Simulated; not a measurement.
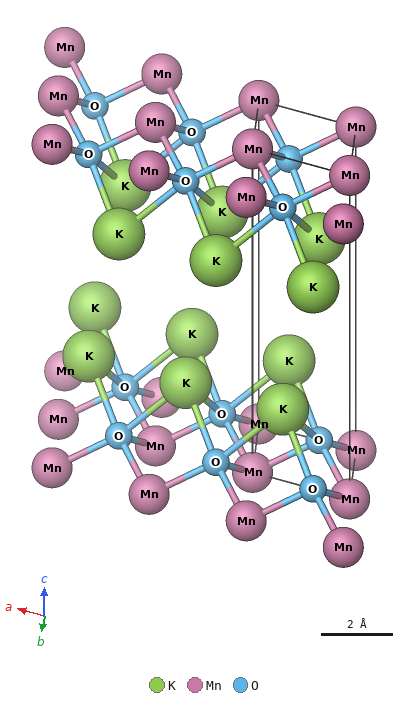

**Figure 1.** The starting structure (ball-and-stick view of the cell of the calculation, repeated 3 × 2 × 1, seen at an oblique angle). Near neighbours in the crystal (not all of them lie inside the picture): K has 3 O at 2.55 Å; Mn has 6 O at 2.17 Å; O has 3 K at 2.55 Å and 3 Mn at 2.17 Å.

Geometry relaxation of K₂MnO₂ (part 1 of 2)

System: K₂MnO₂ (P-3m1, 5 atoms in the cell).
Method: DFT r2SCAN, scalar-relativistic, plane waves, PAW, spin-polarised.

The structure derives from an entry of the Crystallography Open Database. It belongs to a series of runs on one base structure; here: Li replaced by K, relaxed. Figures and captions count atoms from 1; the log counts them from 0 in places.

### The program's output
```
Engine: dft, aarch64-unknown-linux-gnu
Pseudopotentials: kind: paw
Pseudopotential: K, paw, valence charge 9, recommended cutoff 500 eV (meta_gga), K.paw
Pseudopotential: Mn, paw, valence charge 15, recommended cutoff 500 eV (meta_gga), Mn.paw
Pseudopotential: O, paw, valence charge 6, recommended cutoff 500 eV (meta_gga), O.paw
Functional definition: r2SCAN
  parameter k0 = 0.174
  parameter k1 = 0.065
  parameter a1 = 4.9479
  exchange = r2scan_x(k0 = k0, k1 = k1, a1 = a1)
  correlation = r2scan_c
Crystal: 5 atoms, lattice volume = 94.474 Å³
Basis set: ecut = 500 eV, 2335 PW (Γ), exchange–correlation on 96×96×300 points (64 copies of the dense FFT grid, shifted against one another)
Bands: 30, of which v1, the nominal top of the filled ones, is band 23 counted from 1 (22 counted from 0)
Symmetry: 12 space group operations
Space group: P-3m1 (ITA 164), of the structure as read, at distance tolerance 4.6e-5 Å
Magnetic group: BNS 164.85 (UNI 1315), of the structure as read, at distance tolerance 4.6e-5 Å
k-points: 69 of 576
Non-local potential: K, projectors of the file, l = 0: 3, l = 1: 2, l = 2: 2
Non-local potential: Mn, projectors of the file, l = 0: 3, l = 1: 2, l = 2: 3, l = 3: 1
Non-local potential: O, projectors of the file, l = 0: 2, l = 1: 2, l = 2: 1
PAW form: soft (Blöchl's): semilocal exchange-correlation on the pseudo side does not see the compensation charge
PAW frozen core: K, regenerated for the run's functional (the file was generated under x = pbe(κ = 0.804, μ = 0.2195149727645171), c = pbe(β = 0.06672455060314922))
PAW frozen core: Mn, regenerated for the run's functional (the file was generated under x = pbe(κ = 0.804, μ = 0.2195149727645171), c = pbe(β = 0.06672455060314922))
PAW frozen core: O, regenerated for the run's functional (the file was generated under x = pbe(κ = 0.804, μ = 0.2195149727645171), c = pbe(β = 0.06672455060314922))
PAW one-centre angular grid: K, 302 points (default); XC on 160 Gauss nodes
PAW one-centre angular grid: Mn, 590 points (default); XC on 160 Gauss nodes
PAW one-centre angular grid: O, 302 points (default); XC on 160 Gauss nodes
Initial density: superposition of atomic densities (chi_scale 0.1, normalization cell, long waves of neutral atoms (reshape's long-wave potential 3.00 eV rms, cloud 2.69 Å wide))
Starting moments: Σ|m| = 4.26 μB on 1 of 5 sites
Initial wavefunctions: pseudopotential atomic-orbital guess
Functional: x = r2scan, c = r2scan; τ floored in thin density (d = 2e-4 eV/Å³)
SCF iter   1: F=—  HF=-8128.944631 eV  |F-HF|=—  |Δ(HF+E_count)|=         —  Δρ=5.52e-2 (↑5.52e-2 ↓3.85e-2)  dr2=9.31e0  dr2_τ=3.44e-2  dr2_m=2.38e-1  M=4.131 μB ∫|m|=4.439 μB  β_m=1.00  ethr=3.10e-3  ⟨swp⟩=7.0  Hψ=18314  notcnv=0
Mixer restart at iter 1: flushing history
preconditioner: auto → Kerker (q_TF=auto, 2.411 Å⁻¹)  [metal: Δε(μ)=0.029 eV  Ē_g=12.818 eV  σ=0.100 eV  W_gap=0.16  n_scr=24 (ndim 8)  ℏωp=21.9 eV  f_vac=0.000  D(μ)=1.94/eV (n_scr^D=6)]
spin=Collinear: Kerker preconditioning applied to the charge; magnetization (m = ρ↑ − ρ↓) channel mixes plain (no charge-response kernel on spin).
SCF iter   2: F=—  HF=-8128.020479 eV  |F-HF|=—  |Δ(HF+E_count)|=   9.24e-1  Δρ=1.96e-2 (↑1.75e-2 ↓1.96e-2)  dr2=2.43e0  dr2_τ=2.74e-2  dr2_m=4.67e-3  M=4.229 μB ∫|m|=4.429 μB  β_m=1.00  ethr=3.10e-3  ⟨swp⟩=2.5  Hψ=8459  notcnv=0  defer=147  κ⁻¹=1.0e0(r=1)
SCF iter   3: F=—  HF=-8127.868461 eV  |F-HF|=—  |Δ(HF+E_count)|=   1.52e-1  Δρ=9.26e-3 (↑9.26e-3 ↓9.12e-3)  dr2=8.16e-1  dr2_τ=3.12e-3  dr2_m=1.03e-3  M=4.291 μB ∫|m|=4.444 μB  β_m=1.00  ethr=3.10e-3  ⟨swp⟩=2.2  Hψ=6240  notcnv=0  defer=135  κ⁻¹=4.3e-2(r=2)
SCF iter   4: F=—  HF=-8127.807999 eV  |F-HF|=—  |Δ(HF+E_count)|=   6.05e-2  Δρ=5.41e-3 (↑5.41e-3 ↓5.32e-3)  dr2=2.53e-1  dr2_τ=9.85e-4  dr2_m=5.63e-4  M=4.333 μB ∫|m|=4.482 μB  β_m=1.00  ethr=1.81e-3  ⟨swp⟩=2.5  Hψ=6695  notcnv=0  defer=143  κ⁻¹=1.1e-2(r=3)
SCF iter   5: F=—  HF=-8127.769504 eV  |F-HF|=—  |Δ(HF+E_count)|=         —  Δρ=3.28e-3 (↑3.04e-3 ↓3.28e-3)  dr2=6.02e-2  dr2_τ=5.06e-4  dr2_m=1.81e-4  M=4.383 μB ∫|m|=4.506 μB  β_m=1.00  ethr=5.62e-4  ⟨swp⟩=2.4  Hψ=7528  notcnv=0  defer=143  κ⁻¹=1.1e-2(r=3)
SCF iter   6: F=—  HF=-8127.772866 eV  |F-HF|=—  |Δ(HF+E_count)|=   3.36e-3  Δρ=2.53e-3 (↑2.36e-3 ↓2.53e-3)  dr2=4.70e-2  dr2_τ=2.82e-4  dr2_m=3.58e-5  M=4.405 μB ∫|m|=4.496 μB  β_m=1.00  ethr=1.34e-4  ⟨swp⟩=1.5  Hψ=4592  notcnv=0  defer=143  κ⁻¹=4.2e-4(r=4)
SCF iter   7: F=—  HF=-8127.775870 eV  |F-HF|=—  |Δ(HF+E_count)|=   3.00e-3  Δρ=1.06e-3 (↑1.02e-3 ↓1.06e-3)  dr2=2.06e-2  dr2_τ=3.21e-5  dr2_m=3.87e-5  M=4.467 μB ∫|m|=4.525 μB  β_m=1.00  ethr=1.05e-4  ⟨swp⟩=3.0  Hψ=7698  notcnv=0  defer=143  κ⁻¹=2.8e-5(r=5)
SCF iter   8: F=—  HF=-8127.772865 eV  |F-HF|=—  |Δ(HF+E_count)|=   3.01e-3  Δρ=1.01e-3 (↑1.01e-3 ↓8.63e-4)  dr2=8.72e-3  dr2_τ=3.38e-5  dr2_m=4.65e-5  M=4.466 μB ∫|m|=4.525 μB  β_m=1.00  ethr=4.58e-5  ⟨swp⟩=1.3  Hψ=4620  notcnv=0  defer=139  κ⁻¹=1.5e-5(r=6)
SCF iter   9: F=—  HF=-8127.771013 eV  |F-HF|=—  |Δ(HF+E_count)|=   1.85e-3  Δρ=7.24e-4 (↑7.24e-4 ↓4.53e-4)  dr2=9.99e-4  dr2_τ=1.94e-5  dr2_m=8.89e-5  M=4.435 μB ∫|m|=4.503 μB  β_m=1.00  ethr=1.94e-5  ⟨swp⟩=2.1  Hψ=6853  notcnv=0  defer=143  κ⁻¹=7.6e-6(r=7)
SCF iter  10: F=—  HF=-8127.771330 eV  |F-HF|=—  |Δ(HF+E_count)|=   3.17e-4  Δρ=5.85e-4 (↑5.85e-4 ↓3.69e-4)  dr2=9.42e-4  dr2_τ=7.22e-6  dr2_m=2.51e-5  M=4.435 μB ∫|m|=4.504 μB  β_m=1.00  ethr=2.22e-6  ⟨swp⟩=1.3  Hψ=4263  notcnv=0  defer=143  κ⁻¹=3.6e-6(r=8)
SCF iter  11: F=—  HF=-8127.771605 eV  |F-HF|=—  |Δ(HF+E_count)|=   2.75e-4  Δρ=2.62e-4 (↑2.40e-4 ↓2.62e-4)  dr2=3.40e-4  dr2_τ=2.35e-6  dr2_m=7.35e-6  M=4.441 μB ∫|m|=4.508 μB  β_m=1.00  ethr=2.09e-6  ⟨swp⟩=1.0  Hψ=4140  notcnv=0  defer=143  κ⁻¹=1.5e-5(r=8)
SCF iter  12: F=—  HF=-8127.771672 eV  |F-HF|=—  |Δ(HF+E_count)|=   6.73e-5  Δρ=1.26e-4 (↑1.25e-4 ↓1.26e-4)  dr2=6.32e-5  dr2_τ=9.77e-7  dr2_m=5.71e-7  M=4.436 μB ∫|m|=4.506 μB  β_m=1.00  ethr=7.56e-7  ⟨swp⟩=2.0  Hψ=5213  notcnv=0  defer=143  κ⁻¹=5.5e-5(r=8)
SCF iter  13: F=—  HF=-8127.771661 eV  |F-HF|=—  |Δ(HF+E_count)|=   1.05e-5  Δρ=9.00e-5 (↑9.00e-5 ↓8.53e-5)  dr2=1.71e-5  dr2_τ=3.84e-7  dr2_m=1.69e-7  M=4.436 μB ∫|m|=4.506 μB  β_m=1.00  ethr=1.40e-7  ⟨swp⟩=2.5  Hψ=6418  notcnv=0  defer=143  κ⁻¹=1.3e-4(r=8)
SCF iter  14: F=—  HF=-8127.771693 eV  |F-HF|=—  |Δ(HF+E_count)|=   3.18e-5  Δρ=5.05e-5 (↑5.05e-5 ↓2.46e-5)  dr2=7.21e-6  dr2_τ=3.54e-8  dr2_m=2.82e-7  M=4.435 μB ∫|m|=4.506 μB  β_m=1.00  ethr=3.81e-8  ⟨swp⟩=2.0  Hψ=7232  notcnv=0  defer=143  κ⁻¹=1.4e-5(r=8)
SCF iter  15: F=—  HF=-8127.771695 eV  |F-HF|=—  |Δ(HF+E_count)|=   1.43e-6  Δρ=2.77e-5 (↑2.77e-5 ↓1.65e-5)  dr2=2.19e-6  dr2_τ=2.02e-8  dr2_m=9.53e-8  M=4.435 μB ∫|m|=4.506 μB  β_m=1.00  ethr=1.60e-8  ⟨swp⟩=1.0  Hψ=4143  notcnv=0  defer=143  κ⁻¹=8.1e-6(r=8)
SCF iter  16: F=—  HF=-8127.771694 eV  |F-HF|=—  |Δ(HF+E_count)|=   2.63e-7  Δρ=1.15e-5 (↑1.15e-5 ↓1.07e-5)  dr2=3.10e-7  dr2_τ=7.67e-9  dr2_m=1.32e-8  M=4.435 μB ∫|m|=4.505 μB  β_m=1.00  ethr=4.87e-9  ⟨swp⟩=1.7  Hψ=4722  notcnv=0  defer=143  κ⁻¹=5.5e-6(r=8)
SCF iter  17: F=—  HF=-8127.771694 eV  |F-HF|=—  |Δ(HF+E_count)|=   2.19e-7  Δρ=8.12e-6 (↑8.12e-6 ↓4.94e-6)  dr2=2.10e-7  dr2_τ=1.22e-9  dr2_m=6.95e-9  M=4.434 μB ∫|m|=4.505 μB  β_m=1.00  ethr=6.89e-10  ⟨swp⟩=2.0  Hψ=7251  notcnv=0  defer=143  κ⁻¹=2.2e-5(r=8)
SCF iter  18: F=—  HF=-8127.771695 eV  |F-HF|=—  |Δ(HF+E_count)|=   1.20e-7  Δρ=6.72e-6 (↑6.72e-6 ↓3.21e-6)  dr2=1.18e-7  dr2_τ=5.60e-10  dr2_m=5.50e-9  M=4.434 μB ∫|m|=4.505 μB  β_m=1.00  ethr=4.68e-10  ⟨swp⟩=2.6  Hψ=6899  notcnv=0  defer=143  κ⁻¹=5.0e-6(r=8)
SCF iter  19: F=—  HF=-8127.771695 eV  |F-HF|=—  |Δ(HF+E_count)|=   2.62e-8  Δρ=3.34e-6 (↑3.34e-6 ↓1.59e-6)  dr2=3.17e-8  dr2_τ=1.72e-10  dr2_m=1.70e-9  M=4.434 μB ∫|m|=4.505 μB  β_m=1.00  ethr=2.62e-10  ⟨swp⟩=1.4  Hψ=4232  notcnv=0  defer=143  κ⁻¹=5.2e-6(r=8)
SCF iter  20: F=-8127.771695 eV  HF=-8127.771695 eV  |F-HF|=7.56e-10  |Δ(HF+E_count)|=   4.34e-9  Δρ=9.11e-7 (↑9.11e-7 ↓8.32e-7)  dr2=2.59e-9  dr2_τ=3.04e-11  dr2_m=7.05e-11  M=4.434 μB ∫|m|=4.505 μB  ethr=7.03e-11  ⟨swp⟩=8.0  Hψ=16785  notcnv=0
SCF 1 converged in 20 iterations: F = -8127.771695 eV  dr2 = 2.59e-9
  greatest PAW one-centre occupation: 1.004 electrons in one spin orbital (limit 2), on the Mn atom at site 2 (counted from 0), in its partial waves of l = 1
relax step   1: F+E_penalty+E_count = -8127.77169463 eV  Δ(F+E_penalty+E_count) = +0.000e0 eV  max|allowed force component| = 4.865e-3 eV/Å  Δτ_max = 0.0000 Å  P = +0.040 GPa  Ω = 94.474 Å³  (20 SCF iters, dr2 threshold 1.00e-7 eV, accepted)
Initial density: handed on by an earlier stage of this run
Starting moments: Σ|m| = 4.26 μB on 1 of 5 sites; this step starts from the density that it was given
Initial wavefunctions: pseudopotential atomic-orbital guess (no wavefunctions were taken with the density)
iter 1 solved again at ethr=3.49e-7 eV; its pass at ethr=3.10e-3 eV (dr2=1.57e-4 eV) is discarded
```

Cost: the r2SCAN cell relaxation behind this (5 atoms in its input) took 67 s (wall time) on 2 threads of Arm Neoverse V2, with a peak memory of 0.82 GiB. Launch command: `dft run input.yaml --threads 2 --pin off --max-ram 5120MiB --backend cpu --events-out ev --progress --plain --runs-dir out`. The host was shared, so the time is rough. The program was a development build.
